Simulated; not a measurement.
# SiNF+ (quartet): correlated methods under varied settings

Aim: run SiNF+ (quartet) at one geometry under a spread of methods and options, and see what each costs and gives.

Method: the settings change from run to run; program: unnamed code, Gaussian basis.

33 further runs of the same task are left out: 5 for a known fault of the program, 13 that didn't finish, 15 set aside as unsound or not needed.

**1. The geometry**

The geometry is a PBE0/def2-TZVP stationary point (not a proven minimum) of the parent state, kept for this charge and spin.

3 atoms, charge 1, spin multiplicity 4.

Atoms are counted from 1 here; the program's logs count them from 0.

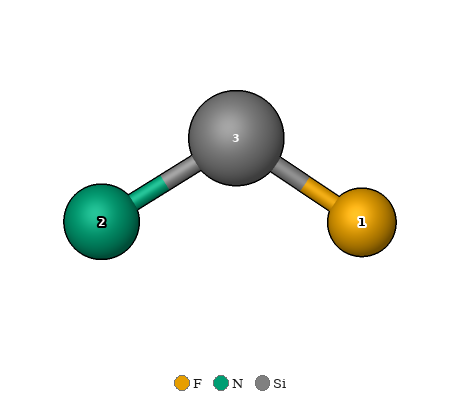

The structure; fluorine amber, nitrogen teal, silicon grey; atoms are numbered from 1 in the order of the file.

Coordinates:

```xyz
3

F     0.00000    0.36338    1.25096
N     0.00000    0.45859   -1.48842
Si    0.00000   -0.47452   -0.10391
```

**2. MP2 on UHF/6-31G**

Input file in.yaml:

```yaml
crystal:
  periodic: [false, false, false]
  atoms:
    - {symbol: F, position_ang: [0.000000, 0.363379, 1.250957]}
    - {symbol: N, position_ang: [0.000000, 0.458595, -1.488424]}
    - {symbol: Si, position_ang: [0.000000, -0.474516, -0.103907]}
basis:
  gaussian: {orbitals: 6-31G}
total_charge: 1
magnetization: {spin_polarized: true, initial_magnetization: 3}
correlation: {method: mp2, electrons: outside_noble_gas}
```

Command:

```sh
> dft run in.yaml --threads 1 --pin off --events-out ev --progress --plain --max-ram 2393MiB
```

The log of the run:

```text
Functional definition: HF
  name "HF"
  cite "Fock, Z. Phys. 61, 126 (1930) doi:10.1007/BF01340294"
  parent pbe
  exchange = exact_x
  correlation = 0
347 factors; integrals over basis functions are off by at most 1.4e-4 eV
mean field evaluation 1: about -12030.5928 eV, gradient 3.7e1 eV
mean field evaluation 2: about -12030.7393 eV, gradient 3.6e1 eV
mean field evaluation 4: about -12035.7260 eV, gradient 2.6e0 eV
mean field evaluation 8: about -12035.8934 eV, gradient 3.4e-1 eV
mean field evaluation 16: about -12035.9021 eV, gradient 4.6e-5 eV
mean field -12035.90214242 eV, -442.3112455066 hartree, gradient 2.9e-6 eV, S^2 3.785003; 2 other end points of the search recorded, 0 dependent functions left out
7 core orbitals not correlated: weight in the atoms' cores, before any rotation towards them, 1.000 or more for the frozen orbitals, at most 0.000 for the correlated occupied ones
reference -12035.90214242 eV, -442.3112455066 hartree; 9, 6 occupied and 15, 18 virtual orbitals, 347 factors
second order -5.73182405 eV of doubles, -0.00000000 eV of singles
Total energy: -12041.63396648 eV, -442.5218861554 hartree
```

Run time: 0.27 s. Hardware: 1 thread of Arm Neoverse V1, shared host.

From the report: ⟨S²⟩ of the determinant 3.785 (pure quartet: 3.75).

**3. HF/6-31G**

Edit in.yaml of step 2 so:

```diff
@@ -10,2 +10,3 @@
 magnetization: {spin_polarized: true, initial_magnetization: 3}
-correlation: {method: mp2, electrons: outside_noble_gas}
+hamiltonian: {xc: hf}
+output: {forces: true, orbitals: {seedname: orbitals}}
```

The command is unchanged.

The log of the run (excerpt; [...] marks lines left out):

```text
Functional definition: HF
  name "HF"
  cite "Fock, Z. Phys. 61, 126 (1930) doi:10.1007/BF01340294"
  parent pbe
[...]
347 factors; integrals over basis functions are off by at most 1.4e-4 eV
[...]
mean field -12035.90214242 eV, -442.3112455066 hartree, gradient 4.8e-5 eV, S^2 3.785003; 0 other end points of the search recorded, 0 dependent functions left out
[...]
reference -12035.90214242 eV, -442.3112455066 hartree; 16, 13 occupied and 15, 18 virtual orbitals, 347 factors
Total energy: -12035.90214242 eV, -442.3112455066 hartree
Atom 0 at     0.000000     0.363379     1.250957 Å, force     0.000000     1.085247     1.085128 eV/Å
Atom 1 at     0.000000     0.458595    -1.488424 Å, force     0.000000     5.040576    -6.877667 eV/Å
Atom 2 at     0.000000    -0.474516    -0.103907 Å, force    -0.000000    -6.125823     5.792538 eV/Å
Dipole moment:     0.000000    -0.656020    -0.522669 e Å
```

It took 0.42 s on 1 thread of Arm Neoverse V1, shared host.

From the report: ⟨S²⟩ of the determinant 3.785 (pure quartet: 3.75).

**4. CASSCF(3,5)/cc-pVDZ**

Input file in.yaml:

```yaml
crystal:
  periodic: [false, false, false]
  atoms:
    - {symbol: F, position_ang: [0.000000, 0.363379, 1.250957]}
    - {symbol: N, position_ang: [0.000000, 0.458595, -1.488424]}
    - {symbol: Si, position_ang: [0.000000, -0.474516, -0.103907]}
basis:
  gaussian: {orbitals: cc-pVDZ}
total_charge: 1
magnetization: {spin_polarized: false, initial_magnetization: 3}
correlation: {active_space: {window: {electrons: 3, orbitals: 5}}}
scf: {lower_state_search: light}
```

Launched as before.

The log of the run:

```text
Functional definition: HF
  name "HF"
  cite "Fock, Z. Phys. 61, 126 (1930) doi:10.1007/BF01340294"
  parent pbe
  exchange = exact_x
  correlation = 0
450 factors; integrals over basis functions are off by at most 6.4e-4 eV
mean field evaluation 1: about -12033.6973 eV, gradient 5.2e1 eV
mean field evaluation 2: about -12033.7786 eV, gradient 5.2e1 eV
mean field evaluation 4: about -12038.9522 eV, gradient 4.1e0 eV
mean field evaluation 8: about -12039.1055 eV, gradient 6.3e-1 eV
mean field evaluation 16: about -12039.1165 eV, gradient 1.1e-6 eV
mean field -12039.11652814 eV, -442.4293720028 hartree, gradient 1.1e-6 eV, S^2 3.750000; 2 other end points of the search recorded, 0 dependent functions left out
reference -12039.11652814 eV, -442.4293720028 hartree; 16, 13 occupied and 30, 33 virtual orbitals, 450 factors
state -12039.26879501 eV, -442.4349677073 hartree
Total energy: -12039.26879501 eV, -442.4349677073 hartree
```

It took 2.2 s on 1 thread of Arm Neoverse V1, shared host.

From the report: 10 determinants; active occupations 1.00, 1.00, 1.00, 0.00, 0.00.

**5. BCCD(T) on UHF/cc-pVDZ**

Edit in.yaml of step 4 so:

```diff
@@ -9,4 +9,3 @@
 total_charge: 1
-magnetization: {spin_polarized: false, initial_magnetization: 3}
-correlation: {active_space: {window: {electrons: 3, orbitals: 5}}}
-scf: {lower_state_search: light}
+magnetization: {spin_polarized: true, initial_magnetization: 3}
+correlation: {method: bccd_t, electrons: outside_noble_gas, diis_vectors: 12}
```

The command is unchanged.

The log of the run (excerpt; [...] marks lines left out):

```text
Functional definition: HF
  name "HF"
  cite "Fock, Z. Phys. 61, 126 (1930) doi:10.1007/BF01340294"
  parent pbe
[...]
450 factors; integrals over basis functions are off by at most 6.4e-4 eV
[...]
mean field -12039.34137766 eV, -442.4376350704 hartree, gradient 3.8e-6 eV, S^2 3.772351; 4 other end points of the search recorded, 0 dependent functions left out
determinant -12039.34137766 eV, -442.4376350704 hartree, with singles and doubles -12049.20707009 eV, -442.8001925799 hartree
determinant -12037.56655342 eV, -442.3724114824 hartree, with singles and doubles -12047.38470007 eV, -442.7332217168 hartree
determinant -12037.10070481 eV, -442.3552918620 hartree, with singles and doubles -12046.88225578 eV, -442.7147572299 hartree
7 core orbitals not correlated: weight in the atoms' cores, before any rotation towards them, 1.000 or more for the frozen orbitals, at most 0.000 for the correlated occupied ones
reference -12039.34137766 eV, -442.4376350704 hartree; 9, 6 occupied and 30, 33 virtual orbitals, 450 factors
second order -9.19411652 eV of doubles, -0.00000000 eV of singles
cycle   1  -9.82458609 eV  change    4.1e-2 eV  update   1.8e-2
[...]
cycle  12  -9.82907219 eV  change   -4.5e-6 eV  update   1.2e-5
perturbative correction -0.30379658 eV, -0.0111643185 hartree
Total energy: -12049.47424643 eV, -442.8100111294 hartree
```

It took 3.6 s on 1 thread of Arm Neoverse V1, shared host.

From the report: ⟨S²⟩ of the determinant 3.772 (pure quartet: 3.75); correlation -10.1329 eV; largest double amplitude 0.06.

**6. CASSCF(9,8)/STO-3G**

Input file in.yaml:

```yaml
crystal:
  periodic: [false, false, false]
  atoms:
    - {symbol: F, position_ang: [0.000000, 0.363379, 1.250957]}
    - {symbol: N, position_ang: [0.000000, 0.458595, -1.488424]}
    - {symbol: Si, position_ang: [0.000000, -0.474516, -0.103907]}
basis:
  gaussian: {orbitals: STO-3G}
total_charge: 1
magnetization: {spin_polarized: false, initial_magnetization: 3}
hamiltonian: {pseudopotentials: {relativity: none}}
correlation: {active_space: {window: {electrons: 9, orbitals: 8}}}
scf: {lower_state_search: off}
```

Launched as before.

The log of the run:

```text
Functional definition: HF
  name "HF"
  cite "Fock, Z. Phys. 61, 126 (1930) doi:10.1007/BF01340294"
  parent pbe
  exchange = exact_x
  correlation = 0
these checks for a lower state are left out or cut short: stability, starts, cluster_reference, orbital_swaps, neighbouring_geometries, increment
230 factors; integrals over basis functions are off by at most 2.4e-5 eV
mean field evaluation 1: about -11889.5215 eV, gradient 2.5e1 eV
mean field evaluation 2: about -11889.5607 eV, gradient 2.5e1 eV
mean field evaluation 4: about -11893.2984 eV, gradient 4.6e0 eV
mean field evaluation 8: about -11893.5917 eV, gradient 1.4e-1 eV
mean field -11893.59067000 eV, -437.0813953572 hartree, gradient 2.5e-6 eV, S^2 3.750000; 0 other end points of the search recorded, 0 dependent functions left out
reference -11893.59067000 eV, -437.0813953572 hartree; 16, 13 occupied and 3, 6 virtual orbitals, 230 factors
state -11895.23097590 eV, -437.1416754870 hartree
Total energy: -11895.23097590 eV, -437.1416754870 hartree
Checks for a lower state left out: stability, starts, cluster_reference, orbital_swaps, neighbouring_geometries, increment
```

It took 1.4 s on 1 thread of Arm Neoverse V1, shared host.

From the report: 1,568 determinants; active occupations 1.97, 1.95, 1.95, 1.01, 1.00, 1.00, 0.07, 0.04.

**7. CCSDT/STO-3G**

Edit in.yaml of step 6 so:

```diff
@@ -10,4 +10,3 @@
 magnetization: {spin_polarized: false, initial_magnetization: 3}
-hamiltonian: {pseudopotentials: {relativity: none}}
-correlation: {active_space: {window: {electrons: 9, orbitals: 8}}}
-scf: {lower_state_search: off}
+hamiltonian: {xc: {name: PBE0}}
+correlation: {method: ccsdt, electrons: all, diis_vectors: 1}
```

Launched as before.

The log of the run (excerpt; [...] marks lines left out):

```text
Functional definition: PBE0
  name "PBE0"
  cite "Adamo & Barone, J. Chem. Phys. 110, 6158 (1999) doi:10.1063/1.478522"
  cite "Perdew, Burke & Ernzerhof, Phys. Rev. Lett. 77, 3865 (1996) doi:10.1103/PhysRevLett.77.3865"
  parent pbe
[...]
331 factors; integrals over basis functions are off by at most 3.8e-8 eV
[...]
mean field -11916.34512508 eV, -437.9176061578 hartree, gradient 6.4e-6 eV, S^2 3.750000; 2 other end points of the search recorded, 0 dependent functions left out
[...]
reference -11892.91151916 eV, -437.0564370242 hartree; 16, 13 occupied and 3, 6 virtual orbitals, 331 factors
second order -2.99893782 eV of doubles, -0.75660237 eV of singles
cycle   1  -2.71952272 eV  change    9.5e-1 eV  update   2.1e-1
[...]
cycle  57  -3.74569237 eV  change    2.0e-6 eV  update   1.7e-6
Total energy: -11896.65721153 eV, -437.1940886799 hartree
```

It took 8 s on 1 thread of Arm Neoverse V1, shared host.

From the report: correlation -3.7457 eV; T1 0.014; largest double amplitude 0.07. The orbitals are Kohn-Sham ones, so correlation energy and T1 don't compare with those on Hartree-Fock orbitals.

(Part 1 of 2 ends here.)
